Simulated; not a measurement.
# AlP (F-43m): thermal expansion under pressure, part 4 of 4

Wanted: expansion, heat capacity and stiffness of AlP along isobars.

DFT RPBE, scalar-relativistic, plane waves, PAW.

So far, principal linear expansion coefficients at 298 K (× 1e-6/K): step 7 (phonons on strained cells, pressure 2 GPa) 3.27.

The database entry behind the starting cell differs from later determinations by our own check (0.1 to 0.3 % short, probably kX units), so it need not match the best structure at ambient conditions.

## 9. Phonons on strained cells, pressure 10 GPa

The study relaxes the crystal at several strains, solves the phonons on some of them and minimises the free energy at each temperature (static energy, vibrations, the electrons in a metal, and PV under a set pressure); the q-mesh sets how far the force constants reach.

input.yaml

```yaml
crystal:
  lattice:
    - [0.0, 2.6789380105, 2.6789380105]
    - [2.6789380105, 0.0, 2.6789380105]
    - [2.6789380105, 2.6789380105, 0.0]
  atoms:
    - { symbol: Al, position: [0.0, 0.0, 0.0] }
    - { symbol: P, position: [0.25, 0.25, 0.25] }
kpoints:
  mp_grid: { grid: [8, 8, 8] }
hamiltonian:
  xc: rpbe
scf:
  occupations: { method: fixed }
output:
  eigenvalues: true
phonons:
  method: dfpt
  qmesh: [4, 4, 4]
  temperatures: { t_max: 800.0, t_step: 50 }
  thermal_expansion: { pressure: 10.0 }
```

On the command line:

```
$ dft run input.yaml --threads 4 --pin off --max-ram 8192MiB --backend cpu --events-out ev --progress --plain --runs-dir out
```

Numbers of over 12 decimals in the logs are rounded to 6 here.

Output:

```text
[...]
Crystal: 2 atoms, lattice volume = 38.452 Å³
Basis set: ecut = 487.2 eV, 941 PW (Γ), exchange–correlation on 60×60×60 points (8 copies of the dense FFT grid, shifted against one another)
Bands: 8, of which v1, the nominal top of the filled ones, is band 4 counted from 1 (3 counted from 0)
Symmetry: 24 space group operations
[...]
k-points: 29 of 512 (time reversal used)
[...]
SCF iter   1: F=—  HF=-1300.533935 eV  |F-HF|=—  |Δ(HF+E_count)|=         —  Δρ=1.73e-3  dr2=8.43e-4  ethr=1.77e-3  ⟨swp⟩=5.2  Hψ=1701  notcnv=0  defer=52
[...]
SCF iter   8: F=-1300.533902 eV  HF=-1300.533902 eV  |F-HF|=1.36e-12  |Δ(HF+E_count)|=  1.41e-11  Δρ=5.35e-8  dr2=1.09e-12  ethr=1.00e-12  ⟨swp⟩=10.1  Hψ=1821  notcnv=0
SCF 1 converged in 8 iterations: F = -1300.533902 eV  dr2 = 1.09e-12
[...]
relax step   1: F+E_penalty+E_count = -1300.53390213 eV  Δ(F+E_penalty+E_count) = +0.000e0 eV  max|allowed force component| = 1.527e-16 eV/Å  Δτ_max = 0.0000 Å  (8 SCF iters, accepted)
SCF converged after 8 iterations
Free energy (F): -1300.533902 eV
[...]
Internal energy: -1300.533902 eV  (E = F + TS)
E sigma→0 (E₀):  -1300.533902 eV
Fermi energy:    5.685460 eV
[...]
--- Stress (GPa, compression-positive) ---
        9.976776      -0.000000      -0.000000
       -0.000000       9.976776       0.000000
       -0.000000       0.000000       9.976776
  P = ⅓ Tr σ = 9.9768 GPa (99.768 kbar)
--- Band table (eV; the first three rows and the last of 29) ---
[...]
── thermal expansion: 3 new cells, 3 in all ──
thermal expansion: relaxation of cell 2
thermal expansion: relaxation of cell 3
── thermal expansion: 2 new cells, 5 in all ──
thermal expansion: relaxation of cell 4
thermal expansion: lower-state search of cell 4
thermal expansion: phonons of cell 4
thermal expansion: relaxation of cell 5
thermal expansion: phonons of cell 5
── thermal expansion: 5 new cells, 10 in all ──
thermal expansion: relaxation of cell 6
thermal expansion: relaxation of cell 7
thermal expansion: relaxation of cell 8
thermal expansion: relaxation of cell 9
thermal expansion: relaxation of cell 10
thermal expansion: phonons of cell 6
thermal expansion: phonons of cell 7
--- Relaxed structure (1 steps of the walk, 1 accepted, 0 SCFs on fresh bases) ---
  F+E_penalty+E_count = -1300.53390213 eV   max|allowed force component| = 1.527e-16 eV/Å
  atoms:
    - { symbol: Al, position: [0.0, 0.0, 0.0] }
    - { symbol: P, position: [0.25, 0.25, 0.25] }
--- Thermal expansion: 10 cells in 3 rounds, 10 GPa ---
  no lower state was reached at cell 4
  without vibrations: a 3.78834, b 3.78834, c 3.78834 Å, V 38.4444 Å³, B 118.07 GPa
  at 0 K: a 3.79309, b 3.79309, c 3.79309 Å, V 38.5890 Å³, B 116.61 GPa
  zero-point expansion: a +0.125, b +0.125, c +0.125, V +0.376 %
[...]
0.00    3.79309    3.79309    3.79309    38.5890 |    0.00    0.00    0.00    0.00 |   -1.78 |     0.000     0.000 |   116.61   116.61
   100.00    3.79273    3.79273    3.79273    38.5782 |   -1.70   -1.70   -1.70   -5.09 |   -1.28 |    16.270    16.263 |   116.29   116.34
   200.00    3.79233    3.79233    3.79233    38.5658 |   -0.33   -0.33   -0.33   -1.00 |    0.70 |    31.959    31.959 |   115.42   115.42
   298.15    3.79241    3.79241    3.79241    38.5685 |    0.69    0.69    0.69    2.07 |       - |    39.898    39.895 |   114.37   114.38
   350.00    3.79258    3.79258    3.79258    38.5736 |    1.02    1.02    1.02    3.05 |    2.58 |    42.249    42.240 |   113.78   113.81
   450.00    3.79305    3.79305    3.79305    38.5880 |    1.42    1.42    1.42    4.26 |    3.33 |    45.009    44.987 |   112.65   112.70
   550.00    3.79364    3.79364    3.79364    38.6059 |    1.67    1.67    1.67    5.00 |    3.86 |    46.544    46.508 |   111.50   111.58
   650.00    3.79431    3.79431    3.79431    38.6263 |    1.83    1.83    1.83    5.50 |    4.26 |    47.477    47.426 |   110.35   110.47
   750.00    3.79503    3.79503    3.79503    38.6482 |    1.96    1.96    1.96    5.87 |    4.58 |    48.085    48.019 |   109.21   109.36
   800.00    3.79540    3.79540    3.79540    38.6597 |    2.01    2.01    2.01    6.02 |    4.72 |    48.313    48.240 |   108.64   108.81
[...]
vibrations' free energy: its fit passes through its cells
  the electrons' free energy at temperature is not in it: every band gap is over 0.83 eV
  free energies summed between the sampled wave vectors
[...]
band gaps on the cells' k-points are 1.466 to 1.608 eV
```

It took 3.2 min on 4 threads of Arm Neoverse V2, shared host; peak memory 0.8 GiB; 12 min of CPU time.

This step gave:

| Item | Value |
| --- | --- |
| pressure | 9.977 GPa |
| volume expansion coefficient at 298 K | 2.066 1e-6/K |
| C_P at 298 K | 19.95 J/mol-atom/K |
| entropy at 298 K | 20.53 J/mol-atom/K |
| isothermal bulk modulus at 298 K | 114.4 GPa |
| Grüneisen parameter at 298 K | 0.1376 |
| volume at 298 K | 19.28 Å³/atom |
| principal linear expansion coefficients at 298 K | 0.6887, 0.6887, 0.6887 1e-6/K |

Strained cells of the study; zero-point energy where phonons were solved; the pressures are stresses at a fixed cutoff and can carry an offset from the finite basis. Expansion cells, by row:

```
cell  |a| (Å)  |b| (Å)  |c| (Å)  V (Å³/atom)  E - E_lowest (meV/atom)  pressure, compression positive (GPa)  gap (eV)  zero-point energy (meV/atom)
   1    3.789    3.789    3.789        19.23                    31.33                                 9.972     1.537                             -
   2    3.819    3.819    3.819        19.69                    6.355                                 7.274     1.592                             -
   3    3.759    3.759    3.759        18.77                    63.71                                 12.92     1.481                             -
   4    3.789    3.789    3.789        19.23                    31.36                                 9.976     1.537                         60.12
   5    3.808    3.808    3.808        19.52                    14.88                                 8.258     1.572                         59.32
   6    3.797    3.797    3.797        19.36                    23.31                                 9.162     1.553                         59.75
   7    3.815    3.815    3.815        19.63                     9.08                                 7.598     1.585                            59
   8    3.751    3.751    3.751        18.66                    73.11                                 13.71     1.466                             -
   9     3.77     3.77     3.77        18.94                    50.74                                 11.79     1.502                             -
  10    3.828    3.828    3.828        19.84                        0                                 6.477     1.608                             -
```

Quasi-harmonic; a, b, c are the run's own cell vectors. Expansion, by row:

```
T (K)  a (Å)  b (Å)  c (Å)  alpha (deg)  beta (deg)  gamma (deg)  cell volume (Å³/cell)  alpha_a (1e-6/K)  alpha_b (1e-6/K)  alpha_c (1e-6/K)  alpha_V (1e-6/K)  C_P (J/mol-atom/K)  C_V (J/mol-atom/K)  S (J/mol-atom/K)  B_T (GPa)  B_S (GPa)  Grueneisen  extrapolation  fit error (1e-6/K)
    0  3.793  3.793  3.793           60          60           60                  38.59                 0                 0                 0                 0                   0                   0                 0      116.6      116.6           -              0                   0
   50  3.793  3.793  3.793           60          60           60                  38.59             -1.06             -1.06             -1.06             -3.18               3.182               3.181             1.266      116.5      116.6      -1.353              0                   0
  100  3.793  3.793  3.793           60          60           60                  38.58              -1.7              -1.7              -1.7             -5.09               8.135               8.131             5.049      116.3      116.3      -0.845              0                   0
  150  3.792  3.792  3.792           60          60           60                  38.57             -1.09             -1.09             -1.09             -3.27               12.54               12.54             9.202      115.9      115.9      -0.351              0                0.01
  200  3.792  3.792  3.792           60          60           60                  38.57             -0.33             -0.33             -0.33                -1               15.98               15.98             13.31      115.4      115.4      -0.084              0                   0
  250  3.792  3.792  3.792           60          60           60                  38.57              0.27              0.27              0.27               0.8               18.37               18.37             17.15      114.9      114.9       0.058              0                   0
298.1  3.792  3.792  3.792           60          60           60                  38.57              0.69              0.69              0.69              2.07               19.95               19.95             20.53      114.4      114.4       0.138              0                   0
  300  3.792  3.792  3.792           60          60           60                  38.57               0.7               0.7               0.7              2.11                  20                  20             20.65      114.3      114.4        0.14              0                   0
  350  3.793  3.793  3.793           60          60           60                  38.57              1.02              1.02              1.02              3.05               21.12               21.12             23.82      113.8      113.8       0.191              0                   0
  400  3.793  3.793  3.793           60          60           60                  38.58              1.25              1.25              1.25              3.74               21.92               21.91              26.7      113.2      113.2       0.224              0                   0
  450  3.793  3.793  3.793           60          60           60                  38.59              1.42              1.42              1.42              4.26                22.5               22.49             29.32      112.7      112.7       0.248              0                   0
  500  3.793  3.793  3.793           60          60           60                   38.6              1.56              1.56              1.56              4.67               22.94               22.93             31.71      112.1      112.1       0.265              0                   0
  550  3.794  3.794  3.794           60          60           60                  38.61              1.67              1.67              1.67                 5               23.27               23.25             33.91      111.5      111.6       0.279              0                0.01
  600  3.794  3.794  3.794           60          60           60                  38.62              1.76              1.76              1.76              5.27               23.53               23.51             35.95      110.9        111       0.289              0                0.01
  650  3.794  3.794  3.794           60          60           60                  38.63              1.83              1.83              1.83               5.5               23.74               23.71             37.84      110.3      110.5       0.298              0                0.01
  700  3.795  3.795  3.795           60          60           60                  38.64               1.9               1.9               1.9              5.69               23.91               23.88             39.61      109.8      109.9       0.305              0                0.01
  750  3.795  3.795  3.795           60          60           60                  38.65              1.96              1.96              1.96              5.87               24.04               24.01             41.26      109.2      109.4       0.311              0                0.01
  800  3.795  3.795  3.795           60          60           60                  38.66              2.01              2.01              2.01              6.02               24.16               24.12             42.82      108.6      108.8       0.316              0                0.01
```

The expansion coefficient by temperature; values in 1e-6/K:

```
temperature (K)  volume  principal 1
              0       0            0
             50   -3.18        -1.06
            100   -5.09         -1.7
            150   -3.27        -1.09
            200      -1        -0.33
            250     0.8         0.27
            298    2.07         0.69
            300    2.11          0.7
            350    3.05         1.02
            400    3.74         1.25
            450    4.26         1.42
            500    4.67         1.56
            550       5         1.67
            600    5.27         1.76
            650     5.5         1.83
            700    5.69          1.9
            750    5.87         1.96
            800    6.02         2.01
```

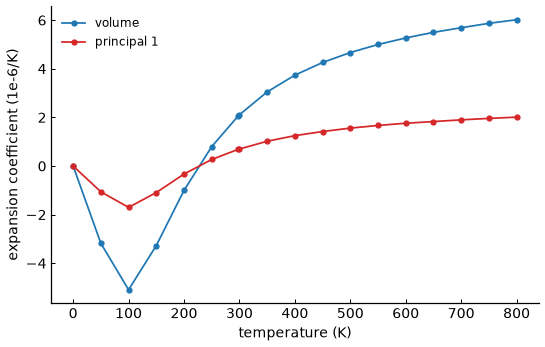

Expansion coefficient against temperature.

Changing the pressure (2 → 10 GPa) takes the volume expansion at 298 K from 9.82 to 2.07 × 10⁻⁶/K and B_T from 84.3 to 114 GPa.

## 10. Outcome

| Quantity | Value |
| --- | --- |
| settings of these figures | RPBE, 487.2 eV, k 8×8×8, q 4×4×4, 2 GPa |
| volume expansion coefficient at 298 K | 9.818 1e-6/K |
| C_P at 298 K | 20.66 J/mol-atom/K |
| entropy at 298 K | 21.08 J/mol-atom/K |
| isothermal bulk modulus at 298 K | 84.28 GPa |
| Grüneisen parameter at 298 K | 0.5051 |
| volume at 298 K | 20.91 Å³/atom |
| principal linear expansion coefficients at 298 K | 3.273, 3.273, 3.273 1e-6/K |

What this shows: Near room temperature and at 2 GPa AlP expands by 9.82 × 10⁻⁶/K in volume by RPBE, with C_P = 20.7 J/(mol K) per mole of atoms and B_T = 84.3 GPa. At low temperature the volume shrinks on warming, because modes with negative Grüneisen parameters outweigh the rest; the coefficient turns positive near 110 K. C_P at room temperature is 83 % of the classical 3R an atom, so the stiffest modes are still partly frozen out. Going from 2 to 10 GPa changes the volume expansion at 298 K from 9.82 to 2.07 × 10⁻⁶/K; since α = γC_V/(B V), it follows the bulk modulus (84.3 → 114 GPa) and the Grüneisen parameter (0.51 → 0.14). The interpolation has no quadrupole term, so branches near the zone centre are less sure, since this crystal has sites that are not centres of inversion. The PAW files were made for PBE and are used here under another functional, for which the program regenerates the frozen cores.

[Logs are printed without paths, hosts, clocks, repeated set-up lines and the standing remarks that a program may print on its own settings, such as how far it seeks lower states.]

[Hosts, paths, dates, database ids (printed as entryN), source tags and the programs' standing remarks are cut or masked in the printed files.]

[A step with changed settings may run another functional than the one named; its input shows which.]
